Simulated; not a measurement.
# Magnetic orders of ZnCr₂Se₄

ZnCr₂Se₄, cubic, space group Fd3̄m (No. 227); a = 10.440 Å. Several collinear patterns were run to self-consistency, and a Heisenberg model was made from the exchange couplings of one of them. Level: PBE+U, with U = 3.5 eV on Cr d.

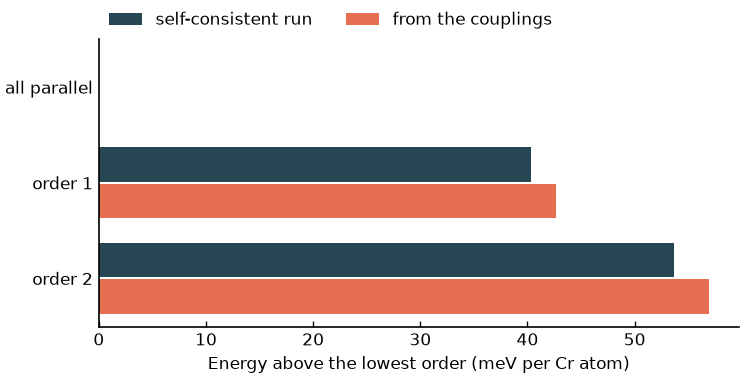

The table tells how many Cr neighbours at a given distance are antiparallel, on average over the atoms, for the strongest couplings that tell these orders apart (J in meV). Turning one neighbour from parallel to antiparallel adds 2J to the energy per atom.

| order | of 6 at 3.69 Å (J = 6.98) | of 12 at 6.39 Å (J = 0.07) | self-consistent (meV) | from couplings (meV) |
| --- | --- | --- | --- | --- |
| all parallel | 0 | 0 | 0.00 | 0.00 |
| order 1 | 3 | 6 | 40.4 | 42.7 |
| order 2 | 4 | 8 | 53.7 | 56.9 |

Of the three collinear orders, the one with all moments parallel is lowest. Order 2 costs the most, 53.7 meV. Other patterns weren't tried. The couplings were taken from small rotations of the moments in the lowest state alone, yet they place the other orders to within 3.19 meV. The real crystal takes a spiral order below about 21 K (arXiv:1705.04642), which collinear runs can't give.

Unless a measurement is named, the values are calculated.

Measured cost of the runs behind these results (PBE+U, spin-polarised, ZnCr2Se4, 14 atoms, k-mesh 6×6×6, cutoff 420 eV), all on 4 threads of Arm Neoverse V1, shared host:

| run | runs | wall time |
| --- | --- | --- |
| SCF | 3 | 52 s to 3.5 min each |
| SCF, exchange couplings and bands, from a saved state | 1 | 43 min |

Each time is that of one step. Some steps read the files of earlier runs, which need not all be listed here.
